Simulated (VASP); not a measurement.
# MoPbO4 (Wulfenite): cell size against the level of theory, part 2 of 4

Aim: relax MoPbO4 (Wulfenite) at several levels and hold each cell against experiment. The start is a cell from a database of measured crystal structures.

VASP 6.6.1, plane waves and PAW; the level of theory is named at each step.

Still holding for the runs below: This run has no spin polarisation, although Mo can carry a moment.

So far: Starting point; Relaxation with LDA.

### Step 2. Relaxation with LDA (continued)

Level of this step: LDA; plane waves and PAW (Mo_sv, Pb_d, O) (VASP).

Relaxation path (22 of 27):

```
step  energy less that of the first step (eV)  largest force (eV/Å)  pressure (GPa)  volume (Å³)
   1                                   0.0000                0.1740           -3.13       178.56
   2                                  -0.0531                0.7795            2.47       171.15
   3                                  -0.0605                0.6224            0.94       173.02
   5                                  -0.1068                0.0926            0.23       169.98
   6                                  -0.1068                0.0928            0.25       170.04
   7                                  -0.1085                0.0876           -0.11       170.39
   8                                  -0.1097                0.1046           -0.64       170.95
  10                                  -0.1129                0.0679           -0.48       171.01
  11                                  -0.1158                0.1030           -0.24       171.11
  12                                  -0.1142                0.2793            0.22       171.30
  13                                  -0.1163                0.1618           -0.08       171.17
  15                                  -0.1220                0.0918           -0.48       171.21
  16                                  -0.1244                0.0239           -1.11       171.25
  17                                  -0.1267                0.0278           -0.83       170.82
  18                                  -0.1284                0.1096           -0.08       169.70
  20                                  -0.1294                0.0648           -0.28       169.80
  21                                  -0.1309                0.0281           -0.31       169.33
  22                                  -0.1310                0.0426           -0.34       169.22
  23                                  -0.1313                0.0183            0.12       168.76
  25                                  -0.1314                0.0127            0.02       168.88
  26                                  -0.1314                0.0120            0.01       168.88
  27                                  -0.1315                0.0097            0.00       168.88
```

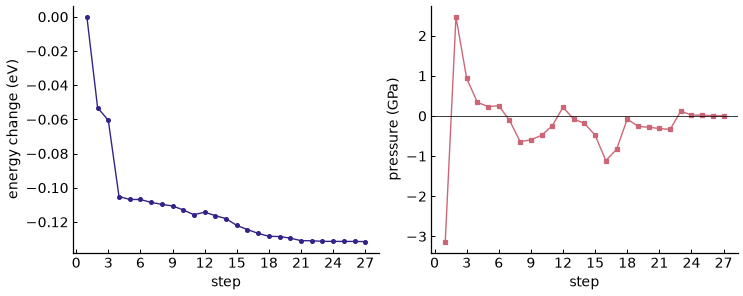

Energy and pressure along the relaxation.

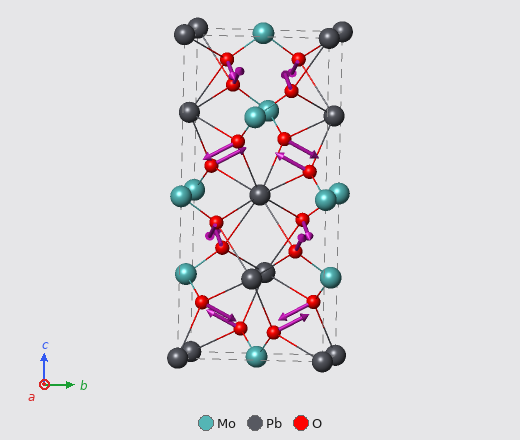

Displacements in the relaxation, exaggerated, measured against the changing cell; the longest in the cell stands for 0.08 Å. Some periodic images of atoms are drawn too.

```
conventional cell, symmetrised  before   after  change
                         a (Å)   5.431   5.381  -0.9 %
                         b (Å)   5.431   5.381  -0.9 %
                         c (Å)  12.107  11.666  -3.6 %
              volume (Å³/atom)   14.88   14.07  -5.4 %
```

The atoms that moved most (Å, as changes of fractional coordinates times the final cell):

| atom | dx | dy | dz | length |
| --- | --- | --- | --- | --- |
| O9 | 0.021 | 0.065 | 0.036 | 0.077 |
| O5 | -0.021 | -0.065 | -0.036 | 0.077 |
| O12 | 0.065 | -0.021 | 0.036 | 0.077 |
| O8 | -0.065 | 0.021 | -0.036 | 0.077 |
| O6 | 0.065 | -0.021 | -0.036 | 0.077 |
| O10 | -0.065 | 0.021 | 0.036 | 0.077 |
| O11 | -0.021 | -0.065 | 0.036 | 0.077 |
| O7 | 0.021 | 0.065 | -0.036 | 0.077 |

Final coordinates:

```cif
data_structure
_symmetry_space_group_name_H-M 'P 1'
_symmetry_Int_Tables_number 1
_cell_length_a 5.3809
_cell_length_b 5.3809
_cell_length_c 6.9641
_cell_angle_alpha 112.726
_cell_angle_beta 112.726
_cell_angle_gamma 90.000
_cell_volume 168.88
loop_
_atom_site_label
_atom_site_type_symbol
_atom_site_fract_x
_atom_site_fract_y
_atom_site_fract_z
_atom_site_occupancy
Mo1 Mo 0.25000 0.75000 0.50000 1
Mo2 Mo 0.50000 0.50000 0.00000 1
Pb3 Pb 0.75000 0.25000 0.50000 1
Pb4 Pb 0.00000 0.00000 0.00000 1
O5 O 0.10292 0.68543 0.66833 1
O6 O 0.43543 0.81541 0.16833 1
O7 O 0.56541 0.98290 0.66833 1
O8 O 0.73290 0.35292 0.16833 1
O9 O 0.64708 0.56457 0.83167 1
O10 O 0.31457 0.43459 0.33167 1
O11 O 0.18459 0.26710 0.83167 1
O12 O 0.01710 0.89708 0.33167 1
```

A gap read on the k-mesh alone can miss the band edges.

This step gave:

```
electrons                       : 104
bands                           : 64
irreducible k-points            : 14
symmetry operations             : 8
free energy (TOTEN)             : -100.5409 eV
Fermi energy                    : 5.234 eV
pressure                        : 0.003473 GPa
metallic                        : no
valence top at k                : 0.5, 0.25, 0
conduction bottom at k          : 0.5, 0, 0
least direct gap at k           : 0.5, 0, 0.25
SCF cycles over all ionic steps : 194
gap on the k-mesh               : 2.367 eV
least direct gap on the k-mesh  : 2.486 eV
```

It ends with a largest force of 0.010 eV/Å and a pressure of 0.00 GPa. The volume lies -5.4 % from that of the database's start, which holds the thermal and zero-point expansion of its experiment. LDA is known to overbind. The conventional cell has a = 5.381 and c = 11.666 Å.

### Step 3. Relaxation with PBEsol

This step: PBEsol; plane waves and PAW (Mo_sv, Pb_d, O) (VASP 6.6.1).

PBEsol restores the gradient expansion of exchange and is tuned for the cells of solids.

Input file INCAR:

```
SYSTEM = MoPbO4
PREC = Accurate
ENCUT = 560
EDIFF = 1E-06
NELM = 100
ISMEAR = -1
SIGMA = 0.05
LREAL = .FALSE.
ALGO = Normal
GGA = PS
NBANDS = 64
LASPH = .TRUE.
LORBIT = 11
LWAVE = .FALSE.
LCHARG = .FALSE.
KPAR = 8
IBRION = 2
NSW = 60
ISIF = 3
EDIFFG = -0.01
```

Input file POSCAR:

```
MoPbO4
1.0
   -5.4312000000      0.0000000000      0.0000000000
    0.0000000000      5.4312000000      0.0000000000
    2.7156000000     -2.7156000000     -6.0532500000
Mo Pb O
2 2 8
Direct
    0.2500000000      0.7500000000      0.5000000000
    0.5000000000      0.5000000000      0.0000000000
    0.7500000000      0.2500000000      0.5000000000
    0.0000000000      0.0000000000      0.0000000000
    0.0959000000      0.6945000000      0.6622000000
    0.4445000000      0.8163000000      0.1622000000
    0.5663000000      0.9677000000      0.6622000000
    0.7177000000      0.3459000000      0.1622000000
    0.6541000000      0.5555000000      0.8378000000
    0.3055000000      0.4337000000      0.3378000000
    0.1837000000      0.2823000000      0.8378000000
    0.0323000000      0.9041000000      0.3378000000
```

Input file KPOINTS:

```
Automatic mesh
0
Gamma
4 4 4
0 0 0
```

PAW data sets: Mo_sv, Pb_d and O (PBE family, release 64).

Command:

```sh
$ mpirun -np 8 vasp_std
```

What it wrote:

```text
[banner, memory and clock lines left out]
running    8 mpi-ranks, on    1 nodes
 distrk:  each k-point on    1 cores,    8 groups
 distr:  one band on    1 cores,    1 groups

 POSCAR found type information on POSCAR MoPbO
 POSCAR found :  3 types and      12 ions
 [... a notice as in an earlier step ...]

 [... a notice as in an earlier step ...]

 LDA part: xc-table for (Slater+PW92), standard interpolation
 POSCAR, INCAR and KPOINTS ok, starting setup
 FFT: planning ... GRIDC
 FFT: planning ... GRID_SOFT
 FFT: planning ... GRID
 WAVECAR not read
 entering main loop
       N       E                     dE             d eps       ncg     rms          rms(c)
DAV:   1     0.152142745713E+04    0.15214E+04   -0.55737E+04  1800   0.189E+03
DAV:   2     0.123330145642E+03   -0.13981E+04   -0.13326E+04  1984   0.551E+02
DAV:   3    -0.101492166271E+03   -0.22482E+03   -0.21742E+03  2256   0.228E+02
DAV:   4    -0.114342697211E+03   -0.12851E+02   -0.12763E+02  2376   0.590E+01
DAV:   5    -0.114813215986E+03   -0.47052E+00   -0.46966E+00  2496   0.103E+01    0.876E+01
DAV:   6    -0.982898644840E+02    0.16523E+02   -0.12604E+02  2344   0.525E+01    0.159E+01
DAV:   7    -0.962282435157E+02    0.20616E+01   -0.35767E+01  2160   0.315E+01    0.249E+01
DAV:   8    -0.952921232348E+02    0.93612E+00   -0.33377E+00  2088   0.105E+01    0.584E+00
DAV:   9    -0.952565939447E+02    0.35529E-01   -0.51638E-01  2584   0.336E+00    0.149E+00
DAV:  10    -0.952586829402E+02   -0.20890E-02   -0.68830E-02  2224   0.187E+00    0.953E-01
DAV:  11    -0.952558198518E+02    0.28631E-02   -0.97610E-03  2232   0.644E-01    0.874E-02
DAV:  12    -0.952559039041E+02   -0.84052E-04   -0.12324E-03  2664   0.254E-01    0.368E-02
DAV:  13    -0.952559053618E+02   -0.14577E-05   -0.79373E-05  2504   0.561E-02    0.314E-02
DAV:  14    -0.952559050898E+02    0.27199E-06   -0.49858E-05  2520   0.469E-02    0.802E-03
DAV:  15    -0.952559037951E+02    0.12948E-05   -0.65794E-06  2144   0.177E-02    0.222E-03
DAV:  16    -0.952559040460E+02   -0.25090E-06   -0.74686E-07  1248   0.468E-03
   1 F= -.95255904E+02 E0= -.95255904E+02  d E =-.952559E+02
 curvature:   0.00 expect dE= 0.000E+00 dE for cont linesearch  0.000E+00
 trial: gam= 0.00000 g(F)=  0.309E-01 g(S)=  0.176E-02 ort = 0.000E+00 (trialstep = 0.100E+01)
 search vector abs. value=  0.327E-01
 bond charge predicted
       N       E                     dE             d eps       ncg     rms          rms(c)
DAV:   1    -0.952387974041E+02    0.17106E-01   -0.85494E+00  1896   0.140E+01    0.406E+00
DAV:   2    -0.952499962647E+02   -0.11199E-01   -0.18574E-01  2456   0.253E+00    0.219E+00
DAV:   3    -0.952471165679E+02    0.28797E-02   -0.12787E-02  2392   0.112E+00    0.113E-01
DAV:   4    -0.952471366785E+02   -0.20111E-04   -0.22838E-03  2296   0.299E-01    0.143E-01
DAV:   5    -0.952471021179E+02    0.34561E-04   -0.16786E-04  2368   0.901E-02    0.290E-02
DAV:   6    -0.952470860335E+02    0.16084E-04   -0.57824E-05  2496   0.735E-02    0.750E-03
DAV:   7    -0.952470861754E+02   -0.14188E-06   -0.38652E-06  1656   0.110E-02
   2 F= -.95247086E+02 E0= -.95247086E+02  d E =0.881787E-02
[... from here on, the cycles between the ionic steps are left out ...]
   3 F= -.95262248E+02 E0= -.95262248E+02  d E =-.634351E-02
   4 F= -.95268494E+02 E0= -.95268494E+02  d E =-.624688E-02
   5 F= -.95269014E+02 E0= -.95269014E+02  d E =-.676607E-02
   6 F= -.95269028E+02 E0= -.95269028E+02  d E =-.678075E-02
   7 F= -.95268981E+02 E0= -.95268981E+02  d E =-.673327E-02
   8 F= -.95269026E+02 E0= -.95269026E+02  d E =-.677849E-02
   9 F= -.95269672E+02 E0= -.95269672E+02  d E =-.645724E-03
  10 F= -.95271142E+02 E0= -.95271142E+02  d E =-.211639E-02
  11 F= -.95272051E+02 E0= -.95272051E+02  d E =-.302466E-02
  12 F= -.95272192E+02 E0= -.95272192E+02  d E =-.141516E-03
  13 F= -.95272565E+02 E0= -.95272565E+02  d E =-.514217E-03
  14 F= -.95273080E+02 E0= -.95273080E+02  d E =-.102893E-02
  15 F= -.95273186E+02 E0= -.95273186E+02  d E =-.113577E-02
  16 F= -.95273293E+02 E0= -.95273293E+02  d E =-.124247E-02
  17 F= -.95273293E+02 E0= -.95273293E+02  d E =-.124214E-02
  18 F= -.95273330E+02 E0= -.95273330E+02  d E =-.369813E-04
  19 F= -.95273420E+02 E0= -.95273420E+02  d E =-.127128E-03
 curvature:  -0.82 expect dE=-0.170E-03 dE for cont linesearch -0.448E-04
 ZBRENT: increasing intervall
 opt :   0.8352  next Energy=   -95.273506 (dE=-0.213E-03)
 bond charge predicted
       N       E                     dE             d eps       ncg     rms          rms(c)
DAV:   1    -0.952735711723E+02   -0.15091E-03   -0.99667E-02  1792   0.151E+00    0.114E-01
DAV:   2    -0.952735823826E+02   -0.11210E-04   -0.25179E-03  2328   0.302E-01    0.891E-02
DAV:   3    -0.952735251939E+02    0.57189E-04   -0.13278E-04  2504   0.657E-02    0.400E-02
DAV:   4    -0.952735081857E+02    0.17008E-04   -0.37990E-05  2664   0.472E-02    0.326E-02
DAV:   5    -0.952735063879E+02    0.17978E-05   -0.10089E-05  2176   0.195E-02    0.851E-03
DAV:   6    -0.952735065295E+02   -0.14159E-06   -0.93753E-07  1272   0.619E-03
  20 F= -.95273507E+02 E0= -.95273507E+02  d E =-.213688E-03
 curvature:  -1.58 expect dE=-0.153E-03 dE for cont linesearch -0.214E-05
 trial: gam= 0.11931 g(F)=  0.746E-05 g(S)=  0.895E-04 ort = 0.482E-04 (trialstep = 0.234E+00)
 search vector abs. value=  0.133E-03
 reached required accuracy - stopping structural energy minimisation
```

Elapsed: 6.7 min, on 8 MPI ranks of AMD EPYC 7R43, shared host; peak memory 3.5 GiB.

Parts of OUTCAR (step 3):

```text
 Found     14 irreducible k-points:

   NELECT =     104.0000    total number of electrons

 E-fermi :   4.8032

 k-point     1 :       0.0000    0.0000    0.0000
  band No.  band energies     occupation
    ...
     48       2.4199      2.00000
     49       2.7545      2.00000
     50       2.8582      2.00000
     51       2.8582      2.00000
     52       2.9397      2.00000
     53       6.5747      0.00000
     54       6.9823      0.00000
     55       7.3103      0.00000
     56       7.5587      0.00000
     57       8.6375      0.00000
    ...

 k-point     2 :       0.2500    0.0000    0.0000
  band No.  band energies     occupation
    ...
     48       2.5117      2.00000
     49       2.5879      2.00000
     50       2.7136      2.00000
     51       2.7723      2.00000
     52       3.1545      2.00000
     53       6.5874      0.00000
     54       6.9691      0.00000
     55       7.1119      0.00000
     56       7.2125      0.00000
     57       8.2208      0.00000
    ...

  Total       -0.1050656     -0.1050656     -0.0139957      0.0000001      0.0000000      0.0000000
  in kB       -0.9545827     -0.9545827     -0.1271587      0.0000006      0.0000000      0.0000000
  external PRESSURE =      -0.6787747 kB  Pullay stress =       0.0000000 kB

  energy-cutoff  :      560.00
  volume of cell :      176.34
      direct lattice vectors                 reciprocal lattice vectors
    -5.431507822  0.000000052 -0.000000000    -0.184110938  0.000000002 -0.083647541
     0.000000052  5.431507822  0.000000000     0.000000002  0.184110938 -0.083647541
     2.715753885 -2.715753937 -5.977462042     0.000000000  0.000000000 -0.167295082

 POSITION                                       TOTAL-FORCE (eV/Angst)
 -----------------------------------------------------------------------------------
      0.00000      2.71575     -2.98873        -0.000000      0.000000     -0.000000
     -2.71575      2.71575     -0.00000         0.000000      0.000000     -0.000000
     -2.71575      0.00000     -2.98873         0.000000      0.000000     -0.000000
     -0.00000      0.00000     -0.00000        -0.000000      0.000000     -0.000000
      1.27067      1.94818     -3.97096        -0.003705     -0.001755     -0.001586
     -1.94818      3.98643     -0.98223         0.001755     -0.003705     -0.001586
     -1.27067      3.48333     -3.97096         0.003705      0.001755     -0.001586
     -3.48333      1.44508     -0.98223        -0.001755      0.003705     -0.001586
     -1.27067      0.76757     -4.99523         0.003705      0.001755      0.001586
     -0.76757      1.44508     -2.00650        -0.001755      0.003705      0.001586
      1.27067     -0.76757     -4.99523        -0.003705     -0.001755      0.001586
      0.76757      3.98643     -2.00650         0.001755     -0.003705      0.001586
 -----------------------------------------------------------------------------------
    total drift:                               -0.000000     -0.000000      0.000000

  FREE ENERGIE OF THE ION-ELECTRON SYSTEM (eV)
  ---------------------------------------------------
  free  energy   TOTEN  =       -95.2735065295 eV

  energy  without entropy=      -95.2735065294  energy(sigma->0) =      -95.27350653

 total charge
# of ion       s       p       d       tot
------------------------------------------
    1        2.458   6.357   4.048  12.863
    2        2.458   6.357   4.048  12.863
    3        1.522   0.334   9.865  11.722
    4        1.522   0.334   9.865  11.722
    5        1.580   3.410   0.000   4.990
    6        1.580   3.410   0.000   4.990
    7        1.580   3.410   0.000   4.990
    8        1.580   3.410   0.000   4.990
    9        1.580   3.410   0.000   4.990
   10        1.580   3.410   0.000   4.990
   11        1.580   3.410   0.000   4.990
   12        1.580   3.410   0.000   4.990
--------------------------------------------------
tot         20.601  40.663  27.826  89.090

[... 9 parts as in an earlier step ...]

[... 5 further parts left out ...]
```

The PAW data sets were made with PBE, which is usual practice but a small mismatch for other functionals.

Step by step:

```csv
step,energy less that of the first step (eV),largest force (eV/Å),pressure (GPa),volume (Å³)
1,0.0000,0.2832,0.23,178.56
2,0.0088,0.3796,-2.40,179.12
3,-0.0063,0.0318,-0.83,178.78
4,-0.0126,0.0347,-0.20,177.19
5,-0.0131,0.0399,-0.02,176.69
6,-0.0131,0.0405,-0.01,176.59
7,-0.0131,0.0432,0.08,176.40
8,-0.0131,0.0411,0.03,176.54
9,-0.0138,0.0370,0.07,176.51
10,-0.0152,0.0479,0.22,176.40
11,-0.0161,0.1114,0.47,176.19
12,-0.0163,0.1071,0.43,176.20
13,-0.0167,0.0927,0.35,176.24
14,-0.0172,0.0639,0.19,176.32
15,-0.0173,0.0085,-0.15,176.49
16,-0.0174,0.0310,-0.01,176.42
17,-0.0174,0.0326,0.00,176.41
18,-0.0174,0.0291,0.00,176.41
19,-0.0175,0.0190,-0.03,176.39
20,-0.0176,0.0044,-0.07,176.34
```

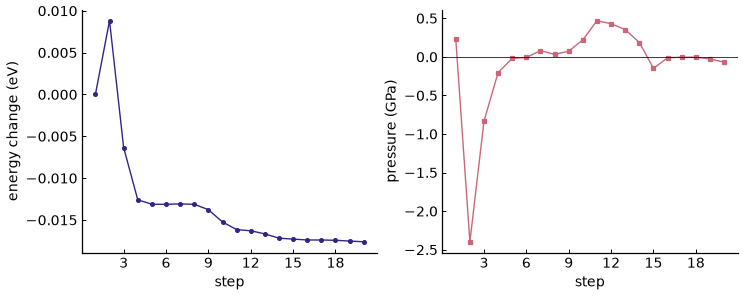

Energy and pressure along the relaxation.

```csv
"conventional cell, symmetrised",before,after,change
a (Å),5.431,5.432,+0.0 %
b (Å),5.431,5.432,+0.0 %
c (Å),12.107,11.955,-1.3 %
volume (Å³/atom),14.88,14.70,-1.2 %
```

The atoms that moved most (Å, as changes of fractional coordinates times the final cell):

```csv
atom,dx,dy,dz,length
O10,-0.026,0.007,0.013,0.029
O6,0.026,-0.007,-0.013,0.029
O9,0.007,0.026,0.013,0.029
O5,-0.007,-0.026,-0.013,0.029
O7,0.007,0.026,-0.013,0.029
O11,-0.007,-0.026,0.013,0.029
O8,-0.026,0.007,-0.013,0.029
O12,0.026,-0.007,0.013,0.029
```

The relaxed structure:

```xyz
12
Lattice="-5.4315 0.0000 0.0000 0.0000 5.4315 0.0000 2.7158 -2.7158 -5.9775" Properties=species:S:1:pos:R:3 pbc="T T T"
Mo    0.0000    2.7158   -2.9887
Mo   -2.7158    2.7158    0.0000
Pb   -2.7158    0.0000   -2.9887
Pb    0.0000    0.0000    0.0000
O     1.2707    1.9482   -3.9710
O    -1.9482    3.9864   -0.9822
O    -1.2707    3.4833   -3.9710
O    -3.4833    1.4451   -0.9822
O    -1.2707    0.7676   -4.9952
O    -0.7676    1.4451   -2.0065
O     1.2707   -0.7676   -4.9952
O     0.7676    3.9864   -2.0065
```

This step gave:

```
free energy (TOTEN)             : -95.2735 eV
Fermi energy                    : 4.803 eV
pressure                        : -0.06788 GPa
SCF cycles over all ionic steps : 131
gap on the k-mesh               : 2.607 eV
least direct gap on the k-mesh  : 2.703 eV
```

It ends at 14.70 Å³/atom, -1.2 % from the start, with -0.07 GPa left. The conventional cell has a = 5.432 and c = 11.955 Å.

(Part 2 of 4 ends here.)

[Lines on the potential files, build, host, timing and source positions are cut from VASP's logs without a mark.]

[Logs are printed without paths, hosts, clocks, repeated set-up lines and the standing remarks that a program may print on its own settings, such as how far it seeks lower states.]

[Hosts, paths, dates, database ids (printed as entryN), source tags and the programs' standing remarks are cut or masked in the printed files.]

[A measured line is paired with the nearest computed mode of its activity, which favours agreement.]

[In band tables of VASP the shares of atoms and orbitals are scaled to a sum of 1 inside the atoms' spheres.]
